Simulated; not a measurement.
## ZnS (Wurtzite-2H, P6_3mc): free strain along a against strain, fitted and tested on a withheld row

The database entry behind the starting cell differs from later determinations by our own check (about 0.4 % short), so it need not match the best structure at ambient conditions.

System: ZnS (Wurtzite-2H, P6_3mc), 2 S and 2 Zn in the cell. From the study “ZnS (Wurtzite-2H, P6_3mc) under uniaxial strain along c”.

Method: DFT LDA, scalar-relativistic, plane waves, PAW; PAW set soft_1. Settings shared by all rows: cutoff 420 eV. The PAW files were made for PBE; the program adapts parts of them to the functional of the run, but their partial waves stay those of PBE, an approximation that was not tested in this session. Only the zone centre was solved, so an instability at another wavevector cannot show here.

Stress is positive in compression; energies are extrapolated to zero smearing, and E0 is that at rest; the edges not held and the atoms are relaxed in each cell.

Computed values, one withheld:

| strain (%) | free strain along a (%) |
| --- | --- |
| -4 | 1.081 |
| -3 | 0.797 |
| -2 | 0.521 |
| -1 | 0.254 |
| 0 | 0.000 |
| 1 | -0.247 |
| 2 | -0.484 |
| 3 | ? |
| 4 | -0.925 |

**Question.** Fit the rows given and predict the free strain along a at strain = 3 %.

**Law.** A free edge answers a strain in proportion at first, so a cubic holds the ratio and its change. In symbols, y = c0 + c1 x + c2 x² + c3 x³, both in %, with free strain along a in %.

**Fit.** Least squares on 8 rows gives c0 = -9.9590e-4, c1 = -0.25126, c2 = 0.004941 and c3 = 2.9904e-5.

| strain (%) | computed | fit | computed − fit |
| --- | --- | --- | --- |
| -4 | 1.081 | 1.0812 | -0.0002 |
| -3 | 0.797 | 0.7964 | 0.0006 |
| -2 | 0.521 | 0.5210 | 0.0000 |
| -1 | 0.254 | 0.2552 | -0.0012 |
| 0 | 0.000 | -0.0010 | 0.0010 |
| 1 | -0.247 | -0.2473 | 0.0003 |
| 2 | -0.484 | -0.4835 | -0.0005 |
| 4 | -0.925 | -0.9251 | 0.0001 |

At zero strain the ratio is −c1 = 0.251, the Poisson ratio for this pair of directions.

**Prediction.** At strain = 3 % the law predicts -0.7095 %. The computed value is -0.710 %, within one unit of its last digit of the prediction. The row lies between fitted rows, so this is an interpolation. The miss is of the size of the rounding of the printed values.

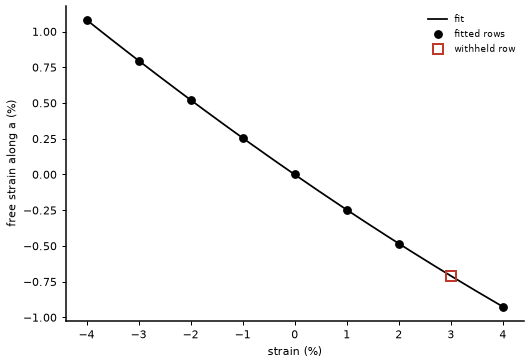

The rows, the fitted law and the withheld row.

Measured cost of this study's runs, whether or not they are used above (LDA, ZnS, 4 atoms, cutoff 420 eV), all on 4 threads of Arm Neoverse V2, shared host:

| run | k-mesh | runs | wall time |
| --- | --- | --- | --- |
| cell relaxation | 9×9×6 | 1 | 15 s |
| cell relaxation | 12×12×8 | 9 | 11 to 51 s each |
| DFPT phonons | 12×12×8 | 9 | 2.4 to 2.9 min each |

[Hosts, paths, dates, database ids (printed as entryN), source tags and the programs' standing remarks are cut or masked in the printed files.]
